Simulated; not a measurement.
# La_Ce in CeO2 (Fm-3m), charge 0, part 2 of 2

Aim: the structure, spin and electronic states of La_Ce in CeO2 (Fm-3m) with charge 0. The model is a cell of 81 host atoms with 1 Ce taken out and 1 La put in.

Plane-wave PAW DFT, PBEsol+U (5 eV); relaxation and single points of a defect supercell.

So far: The starting structure; Geometry, PBEsol+U (5 eV).

In doubt: a part-filled 4f shell, where there is one, can sit in one of many states (steps 2, 3), so energies may not be the lowest and differences between runs may mislead; derivatives with an open 4f shell can jump between states (steps 2, 3), which bears on forces and vibrations.

### 2. Geometry, PBEsol+U (5 eV) (continued)

Level of this step: plane-wave PAW DFT, PBEsol+U; relaxation of all atoms of a supercell; PAW set soft_1.

Step by step:

```
step  energy less that of the first step (eV)  largest force component (eV/Å)
   1                                   0.0000                          1.4426
   2                                  -0.5909                          0.9990
   3                                  -1.4616                          0.0954
   4                                  -1.4687                          0.0134
   5                                  -1.4687                          0.0134
```

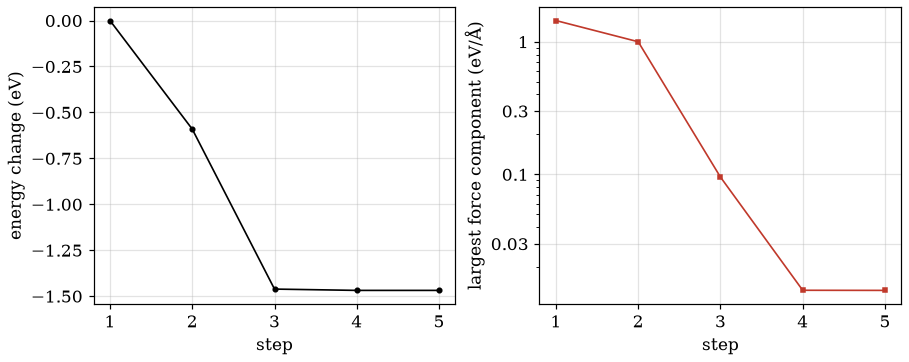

Energy and largest force along the relaxation.

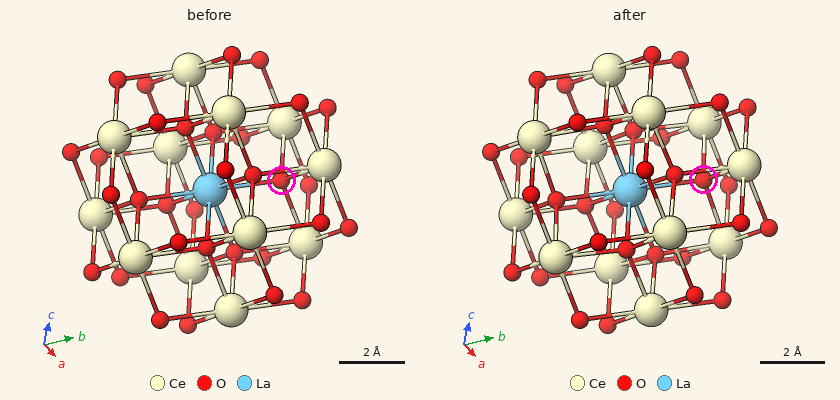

Before and after: the atoms that start within 5 Å of the centre. O42, which moves most, is ringed if it is among them.

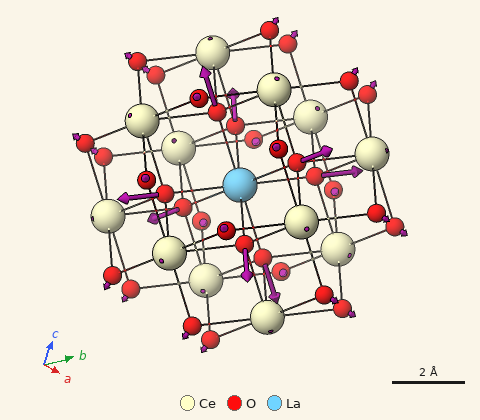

Displacements in the relaxation from the typed sites near the centre, exaggerated; the longest in the cell stands for 0.09 Å.

The atoms that moved most (Å, from the sites as typed, ahead of the random displacement):

```
atom      dx      dy      dz  length
 O42   0.052  -0.052   0.052   0.091
 O60  -0.052   0.052   0.052   0.090
 O44   0.052  -0.052  -0.052   0.090
 O62  -0.052   0.052  -0.052   0.090
 O68  -0.052  -0.052   0.052   0.090
 O36   0.052   0.051  -0.052   0.090
 O33  -0.051  -0.052  -0.052   0.089
 O71   0.051   0.051   0.052   0.089
```

The largest force component ends at 0.0134 eV/Å, within the tolerance of 0.02 eV/Å. The energy fell by 1.47 eV, counted from the randomly displaced start.

Neighbours of La70 at the end:

```
atom  distance (Å)
 O71         2.434
 O33         2.434
 O68         2.434
 O36         2.434
 O44         2.435
 O62         2.435
 O42         2.435
 O60         2.435
```

### 3. Single point

Defect states can disperse in a cell of this size, so the energy is taken again at a 2×2×2 shifted mesh, on the relaxed structure. This run also reports how far each state near the gap is spread, and the spin density at the nuclei.

The sampling is now a 2×2×2 shifted mesh.

The input, q0_M1.semi/input.yaml:

```yaml
crystal:
  checkpoint: "../q0_M1.relax_smeared.run"
  host: checkpoint
basis:
  ecutwfc: 420
  xc_grid: 2
hamiltonian:
  xc: pbesol
  hubbard:
    sites: [{ species: Ce, l: f, u_eff: 5.0 }]
    projectors: ortho-atomic
  pseudopotentials: { kind: paw, paw: { folder: soft_1 }, xc_functional: pbe }
kpoints:
  mp_grid: { grid: [2, 2, 2], shift: [0.5, 0.5, 0.5] }
magnetization:
  spin_polarized: true
  initial_magnetization: 1
  spin_locking: { lock_magnetization: hard }
scf:
  occupations: { method: fermi_dirac, width: 0.01 }
  max_iter: 100
output:
  forces: true
  charged_corrections:
    epsilon: 6.59
    static_epsilon: 24.95
    defect_position: [0.666667, 0.333333, 0.666667]
  eigenvalues: true
  eigenstates: { localisation: true }
  populations: true
  efg: {}
  write_density: true
  write_potential: true
  volumetric_format: npy
checkpoint:
  read: "../q0_M1.relax_smeared.run"
  write: "../q0_M1.semi.run"
  compress: false
  write_wavefunctions: false
  write_every: 100000
```

On the command line:

```sh
dft run input.yaml --threads 4 --pin off --max-ram 17899MiB --backend cpu --events-out ev --progress --plain --runs-dir out
```

Numbers of over 12 decimals in the logs are rounded to 6 here.

The program printed:

```text
[...]
crystal.checkpoint: the structure is that of <dir>, a `relax` run, at its step 5: its result, under pbesol at a charge of 0 e; 81 atoms read, 0 with a starting moment; crystal.structure_sha256 for this input is
band count auto-derived: 547 (N_el = 647.0; filled up to band 324; 405 by the electrons, moments and atoms)
La, Ce: output.efg is read without spin–orbit coupling, which moves field gradients at and beside such atoms by some per cent and up to a factor of two; PAW files take it under magnetization.noncollinear and magnetization.spin_orbit
[...]
Crystal: 81 atoms, lattice volume = 1071.335 Å³
Basis set: ecut = 420 eV, 20875 PW (Γ), exchange–correlation on 160×160×160 points (8 copies of the dense FFT grid, shifted against one another)
Bands: 547, of which v1, the nominal top of the filled ones, is band 324 counted from 1 (323 counted from 0)
Symmetry: 1 space group operations
[...]
k-points: 4 of 8 (time reversal used)
[...]
SCF iter   1: F=—  HF=-205147.730906 eV  |F-HF|=—  |Δ(HF+E_count)|=         —  Δρ=1.28e-3 (↑1.73e-4 ↓1.28e-3)  dr2=1.50e-2  dr2_m=4.03e-3  M=1.000 μB ∫|m|=1.211 μB  β_m=0.30  ethr=2.44e-6  ⟨swp⟩=4.2  Hψ=27410  notcnv=0
[...]
spin=Collinear: Kerker preconditioning applied to the charge; magnetization (m = ρ↑ − ρ↓) channel mixes plain (no charge-response kernel on spin).
SCF iter   2: F=—  HF=-205147.730541 eV  |F-HF|=—  |Δ(HF+E_count)|=   3.65e-4  Δρ=8.86e-4 (↑1.64e-4 ↓8.86e-4)  dr2=6.82e-3  dr2_m=2.17e-3  M=1.000 μB ∫|m|=1.207 μB  β_m=0.57  ethr=2.33e-6  ⟨swp⟩=4.0  Hψ=6227  notcnv=0
[...]
SCF iter  14: F=-205147.731723 eV  HF=-205147.731723 eV  |F-HF|=9.02e-9  |Δ(HF+E_count)|=   4.07e-9  Δρ=5.60e-7 (↑4.48e-7 ↓5.60e-7)  dr2=1.18e-8  dr2_m=2.39e-10  M=1.000 μB ∫|m|=1.194 μB  ethr=2.38e-12  ⟨swp⟩=5.0  Hψ=19134  notcnv=0
SCF 1 converged in 14 iterations: F = -205147.731723 eV  dr2 = 1.18e-8
[...]
SCF converged after 14 iterations
Stability checked in part: among states of this total moment the steps that led to this state did not find it unstable. No probe was made; neither looks for a lower state of another moment (fixed_total_moment; see scf.lower_state_search)
Magnetization: 1.0000 μB (324.0000 up, 323.0000 down)
Absolute magnetization: 1.2052 μB (∫|ρ↑−ρ↓|, with the PAW one-centre terms)
[...]
Per-site moments (μB) at R_I (Å): [(0.000419556, 0.963199), (0.020490, 0.965555), (0.013448, 0.965798), [... 78 left out ...]
Free energy (F): -205147.731723 eV
[...]
Internal energy: -205147.715381 eV  (E = F + TS)
E sigma→0 (E₀):  -205147.723552 eV
Entropy (-TS):   -0.016342 eV (-0.202 meV/atom)
Fermi energy:    10.922730 (↑ 12.093605, ↓ 10.921565) eV
[...]
--- Forces (eV/Å), atoms counted from 1 ---
  atom   1  Ce     0.01406428    -0.00025699    -0.00269819
  atom   2  O     -0.00809542     0.00135121    -0.00864323
  [... 13 atoms left out ...]
  atom  16  Ce     0.01593600    -0.03025233    -0.03969180
  [... 16 atoms left out ...]
  atom  33  O     -0.00530873    -0.00397406    -0.00444215
  [... 2 atoms left out ...]
  atom  36  O      0.01369058     0.01457799    -0.00608358
  [... 5 atoms left out ...]
  atom  42  O      0.01562279    -0.00822039     0.01072164
  [... 1 atom left out ...]
  atom  44  O      0.01088988    -0.01988797    -0.01294580
  [... 15 atoms left out ...]
  atom  60  O     -0.01049054     0.01823300     0.01255866
  [... 1 atom left out ...]
  atom  62  O     -0.02019311     0.01089136    -0.01311549
  [... 5 atoms left out ...]
  atom  68  O     -0.01492847    -0.01557032     0.00974740
  [... 1 atom left out ...]
  atom  70  La     0.00042804     0.00005656    -0.00076750
  atom  71  O      0.00393985     0.00567754     0.00698366
  [... 10 atoms left out ...]
  max |Σ_I F_I| component: 7.76e-7 eV/Å
--- PAW observables at the nuclei: V_zz in 10²¹ V/m², potentials from the cell's mean, atoms counted from 1 ---
  [... 30 lines on atoms farther from the defect left out ...]
  atom  16  Ce V_zz =    +2.173923   η = 0.7747   by run symmetry: allowed
            electrostatic potential = -10134.328168 V   contact ρ = 2651161.250541 e/Å³   contact ρ_s (e/Å³): all electrons -0.032170, valence -0.071406
  [... 32 lines on atoms farther from the defect left out ...]
  atom  33  O  V_zz =    -0.647975   η = 0.0062   by run symmetry: allowed
[...]
atom  36  O  V_zz =    -0.715174   η = 0.0345   by run symmetry: allowed
[...]
atom  42  O  V_zz =    -0.737336   η = 0.0274   by run symmetry: allowed
[...]
atom  44  O  V_zz =    -0.748578   η = 0.0204   by run symmetry: allowed
[...]
atom  60  O  V_zz =    -0.752023   η = 0.0219   by run symmetry: allowed
[...]
atom  62  O  V_zz =    -0.742008   η = 0.0237   by run symmetry: allowed
[...]
atom  68  O  V_zz =    -0.723038   η = 0.0364   by run symmetry: allowed
[...]
atom  70  La V_zz =    +0.490786   η = 0.1349   by run symmetry: allowed
[...]
atom  71  O  V_zz =    -0.649988   η = 0.0109   by run symmetry: allowed
[...]
--- Band table (eV; the first three rows and the last of 8) ---
[...]
[... further k-points left out ...]
Occupation matrices written to <dir>
--- Löwdin populations: 81 sites ---
  site symbol       q [e]    m [muB]
     0     Ce     11.0168    -0.0031
     1      O      6.4606     0.0222
  [... 13 atoms left out ...]
    15     Ce     11.0096    -0.0060
  [... 16 atoms left out ...]
    32      O      6.4469     0.0343
  [... 2 atoms left out ...]
    35      O      6.4473     0.0319
  [... 5 atoms left out ...]
    41      O      6.4475     0.0302
  [... 1 atom left out ...]
    43      O      6.4474     0.0293
  [... 15 atoms left out ...]
    59      O      6.4475     0.0292
  [... 1 atom left out ...]
    61      O      6.4475     0.0299
  [... 5 atoms left out ...]
    67      O      6.4473     0.0315
  [... 1 atom left out ...]
    69     La     10.2926     0.0026
    70      O      6.4469     0.0341
  [... 10 atoms left out ...]
  spilling = 0.002409 (of n_electrons = 647.000000)
```

Elapsed: 17 min, on 4 threads of Arm Neoverse V1, shared host; peak memory 11 GiB.

Under PBEsol+U (5 eV) at a 2×2×2 shifted mesh the largest force component on this structure is 0.05 eV/Å.

States next to the filling edge at the first k-point, on the run's own zero (eigenstates.tsv). The participation number counts the atoms that a state is spread over, of 81; bands count from 0.

```
spin  band  energy (eV)  occupation  participation  largest share on  share
down   318       10.760        1.00           37.6               O33   0.05
down   319       10.762        1.00           45.1               O60   0.06
down   320       10.763        1.00           43.0               O36   0.07
down   321       10.909        0.78           56.8               O60   0.04
down   322       10.911        0.75           56.5               O36   0.04
down   323       10.924        0.44           52.6               O33   0.05
down   324       13.313        0.00           28.0              Ce25   0.05
down   325       13.332        0.00           26.4              Ce31   0.06
down   326       13.357        0.00           19.5               Ce7   0.10
down   327       13.357        0.00           20.0              Ce13   0.09
down   328       13.361        0.00           21.6              Ce25   0.07
  up   318       10.725        1.00           39.9               O33   0.05
  up   319       10.730        1.00           45.9               O60   0.06
  up   320       10.730        1.00           45.3               O36   0.06
  up   321       10.880        1.00           58.2               O60   0.03
  up   322       10.880        1.00           58.0               O36   0.04
  up   323       10.889        1.00           54.9               O33   0.05
  up   324       13.318        0.00           28.8              Ce25   0.05
  up   325       13.346        0.00           27.1              Ce31   0.05
  up   326       13.357        0.00           19.4               Ce7   0.11
  up   327       13.357        0.00           20.0              Ce13   0.09
  up   328       13.360        0.00           21.5              Ce25   0.06
```

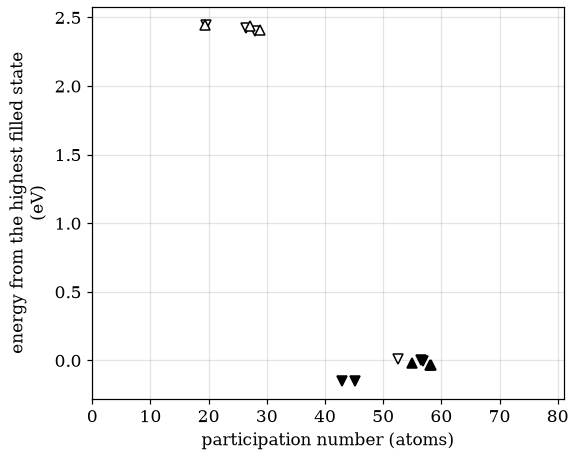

States next to the filling edge at the first k-point: energy against spread. Filled marks are occupied, open marks empty; triangles up and down are the spins.

Löwdin populations of the atoms near the centre, and their excess over far atoms of the same element, which can also hold differences between inequivalent host sites (the log counts sites from 0):

```
atom  distance from the centre (Å)  electrons  excess
La70                          0.00     10.293       -
 O71                          2.43      6.447  -0.015
 O36                          2.43      6.447  -0.015
 O62                          2.43      6.447  -0.015
 O33                          2.43      6.447  -0.015
 O60                          2.43      6.448  -0.015
 O68                          2.43      6.447  -0.015
 O42                          2.44      6.448  -0.015
```

The largest moments in the atoms' spheres: O33 0.03, O71 0.03, O36 0.03, O68 0.03, O42 0.03, O62 0.03 μB.

Contact couplings A = (2/3) μ0 ge μB gN μN ρs / (2S h), for each element's most abundant magnetic isotope:

```
atom  isotope  distance from the centre (Å)  contact spin density (e/Å³)  A (MHz)
La70    139La                          0.00                      -0.0180     -1.7
 O33      17O                          2.43                       0.0122     -1.1
 O71      17O                          2.43                       0.0122     -1.1
 O36      17O                          2.43                       0.0116     -1.0
 O68      17O                          2.43                       0.0114     -1.0
 O42      17O                          2.44                       0.0110     -1.0
 O62      17O                          2.43                       0.0108     -1.0
 O44      17O                          2.44                       0.0106     -1.0
 O60      17O                          2.43                       0.0106     -1.0
 O27      17O                          7.03                      0.00874     -0.8
```

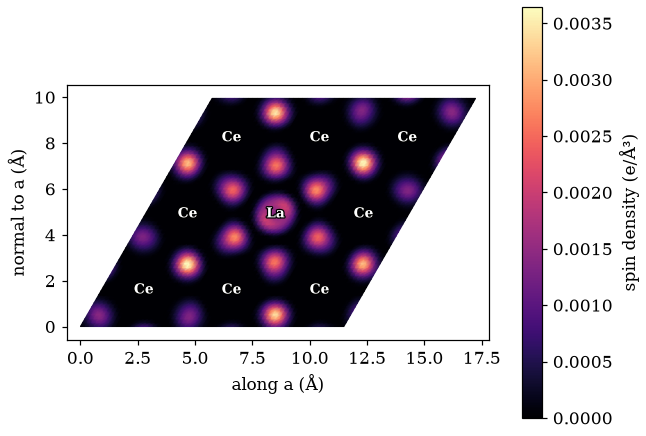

Spin density in the ac plane at fractional y = 0.333, through the centre, with atoms of Ce and La within 0.45 Å of it.

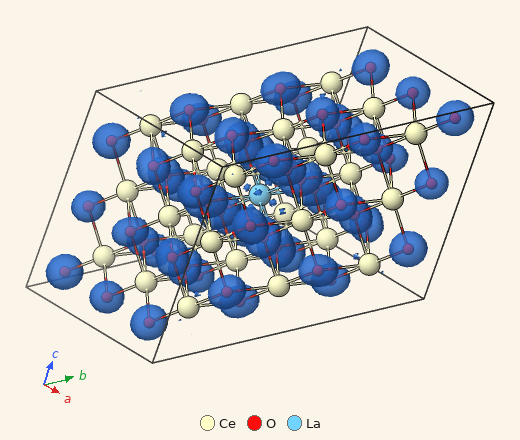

Surface of spin density = 0.0031 e/Å³, which holds about 70 % of the integral of its size.

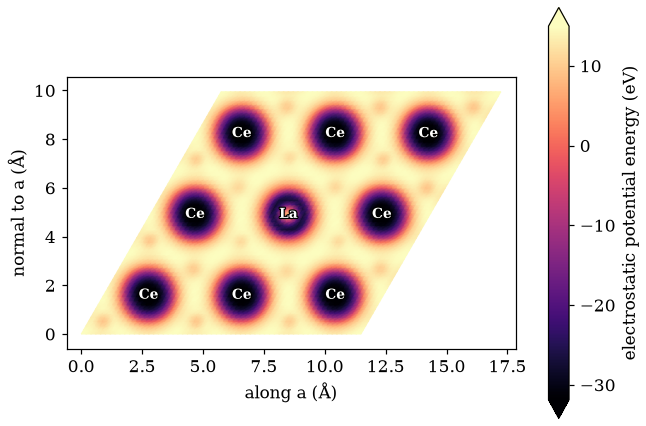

Electrostatic potential energy in the ac plane at fractional y = 0.333, through the centre, with atoms of Ce and La within 0.45 Å of it. With pseudopotentials it is smooth inside the atoms' cores, unlike the true potential.

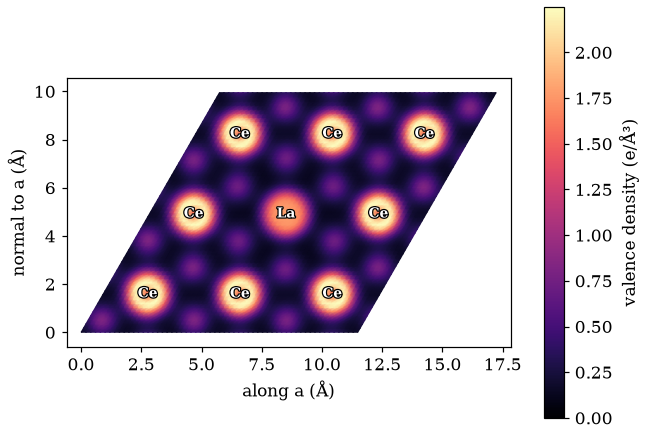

Valence density in the ac plane at fractional y = 0.333, through the centre, with atoms of Ce and La within 0.45 Å of it. It is the smooth field of the valence electrons, not physical close to the nuclei.

### 4. Outcome

```
charge                                                                 : 0
total moment                                                           : 1.00 μB, locked in the input
energy gained in the first finished relaxation of this state as set up : 1.47 eV, from the randomly displaced start
largest displacement from the ideal sites                              : 0.09 Å
neighbours of La70                                                     : O 2.43, O 2.43, O 2.43, O 2.43, O 2.43, O 2.43, O 2.43, O 2.44 Å
move of La70 off its site                                              : 0.00 Å
states at the filling edge                                             : filled in part
largest moment in an atom's sphere                                     : 0.03 μB on O33, 2.4 Å from the centre; 3 others come within a tenth of that
```

In words: At charge 0 the cell relaxes by 1.47 eV from its start (a figure that depends in part on that start) in its first finished relaxation; after the last one (PBEsol+U (5 eV)) atoms stand up to 0.09 Å from the ideal sites. place-levels (PBEsol+U (5 eV)) holds charge 0 at 1 μB, and puts (0/−1) at 0.03 eV above the valence top, with a gap of 2.29 eV. The energy fell by 1.469 eV from the randomly displaced start; against the sites as typed, O42 ends farthest off, by 0.09 Å. Under PBEsol+U (5 eV) at a 2×2×2 shifted mesh, some levels at the filling edge are filled in part, under a smearing of 0.01 eV. Under PBEsol+U (5 eV) the spin or a carrier reads as spread out; as far as it is, those hyperfine couplings shrink as the cell grows and aren't those of a centre alone. Fixed occupations did not converge here, and a width of 0.01 eV did. Keep in mind: gap and trapping depend on the U chosen (Ce f 5.0 eV); spin–orbit coupling, which can matter with heavy atoms, is left out.

[Logs are printed without paths, hosts, clocks, repeated set-up lines and the standing remarks that a program may print on its own settings, such as how far it seeks lower states.]

[Hosts, paths, dates, database ids (printed as entryN), source tags and the programs' standing remarks are cut or masked in the printed files.]

[A defect's name tells the site on which it was built; relaxed atoms can leave that site.]

[For some hosts the program warned that the k-mesh of the response run may be too coarse for force constants and the static dielectric constant; such warnings are not shown here.]
